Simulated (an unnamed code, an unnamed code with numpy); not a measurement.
# BN: photoexcited carriers and the lattice, part 3 of 3

Aim: how do the phonons, stress and gap of BN respond when electrons are lifted over the gap? The cell was relaxed beforehand at this level; its volume lies 7.3 % under that of the starting entry.

unnamed code; DFT LDA, scalar-relativistic, plane waves, PAW.

So far. Step 3 (Ground state, excited electrons 0 e/cell): At this level the gap is 3.29 eV on the k-mesh of the self-consistent run, which can miss the band edges. Step 6 (Phonons, excited electrons 0.02 e/cell): The highest branch reaches 1400 cm⁻¹ on this path, between Z and Γ. A branch goes imaginary (drawn negative), down to -13.6 cm⁻¹ between Γ and Y, between computed points or near Γ, where interpolation can make such dips. The relaxed cell has a, b, c = 2.490, 6.555, 4.307 Å (conventional setting).

## 9. Self-consistent run, excited carriers

input.yaml reads:

```yaml
crystal:
  lattice:
    - [0.0, 3.2774351284, 2.1533154917]
    - [1.2451253328, 0.0, 2.1533154917]
    - [1.2451253328, 3.2774351284, 0.0]
  atoms:
    - { symbol: B, position: [0.0001256928, 0.0001256928, 0.9998743072] }
    - { symbol: "N", position: [0.6665743072, 0.6665743072, 0.3334256928] }
kpoints:
  mp_grid: { grid: [16, 16, 16] }
hamiltonian:
  xc: lda
scf:
  occupations: { method: fermi_dirac, width: 0.05, conduction_electrons: 0.2 }
  n_extra_bands: 8
output:
  forces: true
  stress: true
  eigenvalues: true
  populations: true
```

The run is started by

```sh
dft run input.yaml --threads 4 --pin off --max-ram 8192MiB --backend cpu --events-out ev --progress --plain --runs-dir out
```

Numbers of over 12 decimals in the logs are rounded to 6 here.

What it wrote:

```text
[...]
Crystal: 2 atoms, lattice volume = 17.575 Å³
Basis set: ecut = 420 eV, 333 PW (Γ)
Bands: 13, of which v1, the nominal top of the filled ones, is band 4 counted from 1 (3 counted from 0)
Symmetry: 4 space group operations
[...]
k-points: 621 of 4096 (time reversal used)
[...]
k-point 1: bands = [-13.1276, 0.4265, 2.8598, 3.0358, 9.8608, 16.3462, 16.6884, 17.4808, ... 5 higher]
  k-point 2: bands = [-12.8901, 0.6238, 2.0125, 2.6388, 10.3765, 16.2437, 16.6863, 17.6360, ... 5 higher]
  k-point 620: bands = [-10.0072, -4.4731, 0.3662, 4.1718, 10.8885, 14.2665, 16.8547, 18.7643, ... 5 higher]
--- Löwdin populations: 2 sites ---
  site symbol       q [e]
     0      B      2.7217
     1      N      5.2172
  spilling = 0.007633 (of n_electrons = 8.000000)
[key lines of the parts left out:]
SCF converged after 7 iterations
Free energy (F): -525.378515 eV
Fermi energy:    6.688133 (holes 3.918578, electrons 9.457688) eV
P = ⅓ Tr σ = 3.8815 GPa (38.815 kbar)
```

Elapsed: 5.6 s, on 4 threads of Arm Neoverse V1, shared host; peak memory 0.44 GiB.

## 10. Phonons, excited electrons 0.2 e/cell

input.yaml, the sections that differ from step 9:

```yaml
output:
  eigenvalues: true
phonons:
  method: fd
  supercell: [2, 2, 2]
  temperatures: { t_max: 1000, t_step: 50 }
  qpath:
    path:
      - [[0.0, 0.0, 0.0], [0.5, 0.0, 0.5], [1.0, 0.5, 0.5], [0.5, 0.5, 0.0], [0.0, 0.0, 0.0], [0.0, 0.36967193, 0.36967193]]
      - [[1.0, 0.63032807, 0.63032807], [1.0, 0.5, 0.5]]
      - [[0.5, 0.0, 0.5], [0.5, 0.29750672, 0.79750672]]
      - [[0.5, 0.70249328, 0.20249328], [0.5, 0.5, 0.0]]
    npoints: 10
# crystal, kpoints, hamiltonian, scf: as in step 9
```

What it wrote:

```text
[...]
Crystal: 2 atoms, lattice volume = 17.575 Å³
Basis set: ecut = 420 eV, 333 PW (Γ)
Bands: 13, of which v1, the nominal top of the filled ones, is band 4 counted from 1 (3 counted from 0)
Symmetry: 4 space group operations
k-points: 621 of 4096 (time reversal used)
[...]
k-point 2: bands = [-12.8901, -12.5931, -10.7139, -10.6382, -10.0675, -10.0134, -9.9691, -9.8972, ... 96 higher]
  k-point 94: bands = [-12.0225, -12.0225, -11.7349, -11.7349, -10.0539, -10.0539, -10.0539, -10.0539, ... 96 higher]
[...]
ASR residual: 3.395e-4 → 0.000e0 eV/Å²; symmetrization residual: 1.933e-4 eV/Å²
  largest component of a force at the reference: 4.3e-1 eV/Å
  ASR residual per site (eV/Å²): 1.45e-4 3.40e-4
  Γ frequencies (cm⁻¹): 0.00 0.00 0.00 680.69 1174.13 1325.12
[...]
[key lines of the parts left out:]
SCF converged after 2 iterations
Free energy (F): -4203.028119 eV
Fermi energy:    6.688129 (holes 3.918571, electrons 9.457688) eV
```

Elapsed: 3.9 min, on 4 threads; peak memory 3.5 GiB; 16 min of CPU time.

No LO-TO term. The phonon branches at the labelled points (cm⁻¹):

```tsv
point	branch 1	branch 2	branch 3	branch 4	branch 5	branch 6
Γ	0	0	0	681	1174	1325
Y	-168	-84	83	662	1174	1274
T	-200	367	524	1127	1191	1292
Z	315	494	524	1110	1195	1289
Γ	0	0	0	681	1174	1325
Σ0	-140	345	796	1056	1149	1312
jump to U0	-140	345	796	1056	1149	1312
T	-200	367	524	1127	1191	1292
jump to Y	-168	-84	83	662	1174	1274
C0	361	390	778	1033	1161	1297
jump to A0	361	390	778	1033	1161	1297
Z	315	494	524	1110	1195	1289
```

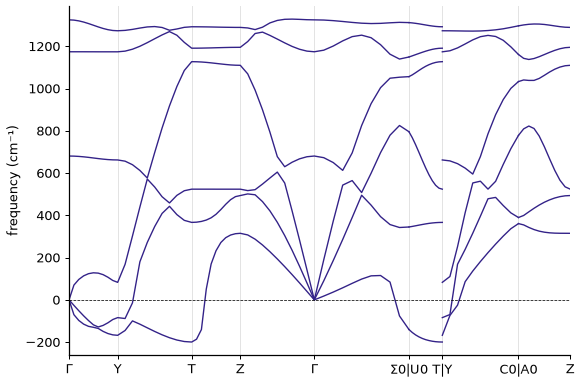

Phonon branches along the path.

On this path the spectrum ends at 1329 cm⁻¹ (between Z and Γ). A branch goes imaginary (drawn negative), down to -200 cm⁻¹ at T, so this structure is not a minimum of the harmonic energy.

## 11. The series

This step: DFT LDA, scalar-relativistic, plane waves, PAW (unnamed code with numpy post-processing).

At the cell of the ground state; adiabatic phonons, no LO-TO term. Series, by row:

```tsv
x electrons a cell held in the conduction bands (e/cell)	carriers (cm^-3)	pressure change (GPa)	gap between the band sets (eV)	Fermi level - valence top (eV)	largest force component (eV/Å)	highest Γ mode (cm⁻¹)	lowest optical Γ mode (cm⁻¹)	lowest mode off Γ (cm⁻¹)
0	0	-0.001	3.286	-	1.00e-4	1388	762.9	-40.1
0.02	1.14e21	0.129	3.322	-	0.1482	1392	757.8	37.7
0.08	4.55e21	1.131	3.432	-	0.4247	1377	741.3	-68.3
0.2	1.14e22	3.883	3.643	-	0.4341	1325	680.7	-199.5
```

The frequency by x electrons a cell held in the conduction bands:

```tsv
x electrons a cell held in the conduction bands (e/cell)	highest Γ mode (cm⁻¹)	lowest optical Γ mode (cm⁻¹)	lowest mode off Γ (cm⁻¹)
0.0000	1388	763	-40.1
0.0200	1392	758	37.7
0.0800	1377	741	-68.3
0.2000	1325	681	-200
```

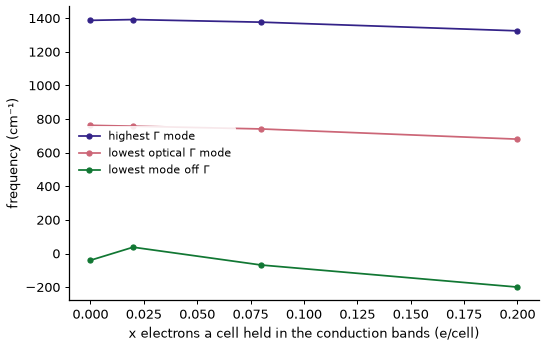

Frequency against x electrons a cell held in the conduction bands.

## 12. What came out

| Quantity | Value |
| --- | --- |
| x electrons a cell held in the conduction bands (e/cell), first and last | 0 and 0.2 |
| carriers (cm^-3), first and last | 0 and 1.14e22 |
| pressure change (GPa), first and last | -0.001 and 3.883 |
| gap between the band sets (eV), first and last | 3.286 and 3.643 |
| largest force component (eV/Å), first and last | 1.00e-4 and 0.4341 |
| highest Γ mode (cm⁻¹), first and last | 1388 and 1325 |
| lowest optical Γ mode (cm⁻¹), first and last | 762.9 and 680.7 |
| lowest mode off Γ (cm⁻¹), first and last | -40.1 and -199.5 |

**Reading.** With 0.2 excited electrons a cell the highest zone-centre frequency falls by 4.5 %. The highest zone-centre frequency goes from 1388 to 1325 cm⁻¹ at the last point. At the last point the carriers raise the mean pressure on the clamped cell by 3.9 GPa. Frequencies are ranked by size, not followed by pattern, so where modes cross a single mode can soften far more than these figures show. The ions stay at their ground-state places. The gap column is the Kohn–Sham value and leaves out the change in screened exchange among the carriers. Electrons and holes keep separate Fermi levels, as after a light pulse and before recombination.

[Launcher and loader lines and one remark on files are left out of these logs.]

[Logs are printed without paths, hosts, clocks, repeated set-up lines and the standing remarks that a program may print on its own settings, such as how far it seeks lower states.]

[Hosts, paths, dates, database ids (printed as entryN), source tags and the programs' standing remarks are cut or masked in the printed files.]
